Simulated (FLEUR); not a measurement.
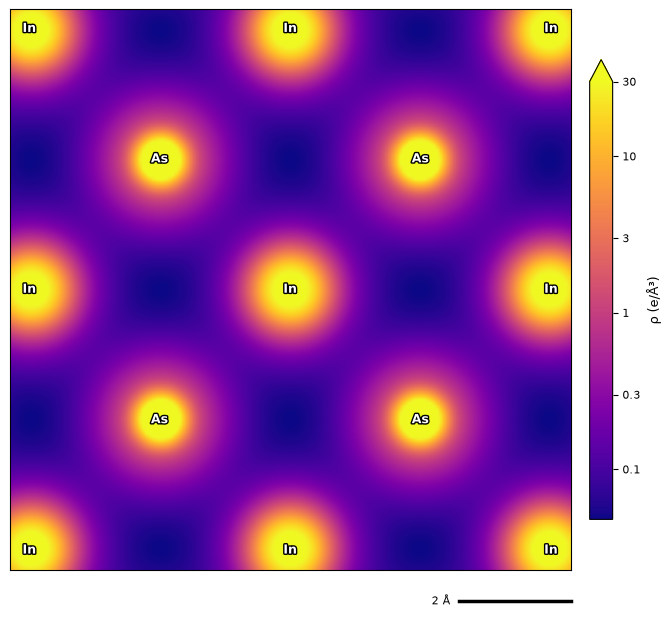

In3As. Total electron density on the (010) plane of the conventional cell.

Space group Pm-3m; a structure from a database of computed crystals, not necessarily the ambient phase.

All numbers below come from FLEUR, Kohn-Sham DFT of a periodic cell, PBEsol, all-electron.

```
CELL_PARAMETERS angstrom
4.67168 0.00000 0.00000
0.00000 4.67168 0.00000
0.00000 0.00000 4.67168
ATOMIC_POSITIONS crystal
In 0.50000 0.50000 0.00000
In 0.50000 0.00000 0.50000
In 0.00000 0.50000 0.50000
As 0.00000 0.00000 0.00000
```

### Read the bonding off the picture.

The plane passes through In and As nuclei.
In–As (3.30 Å): the density is about 0.14 e/Å³ at the midpoint.
Between the atoms the lowest density in this plane is 0.05 e/Å³.

The PBEsol band structure behind this (4 atoms in its input) took 4 min of wall time on one thread of Arm Neoverse V1. Command: `inpgen -f crystal.txt -profile fastHighL; fleur_MPI; fleur_MPI (bands)`. The host was shared, so the time is rough.
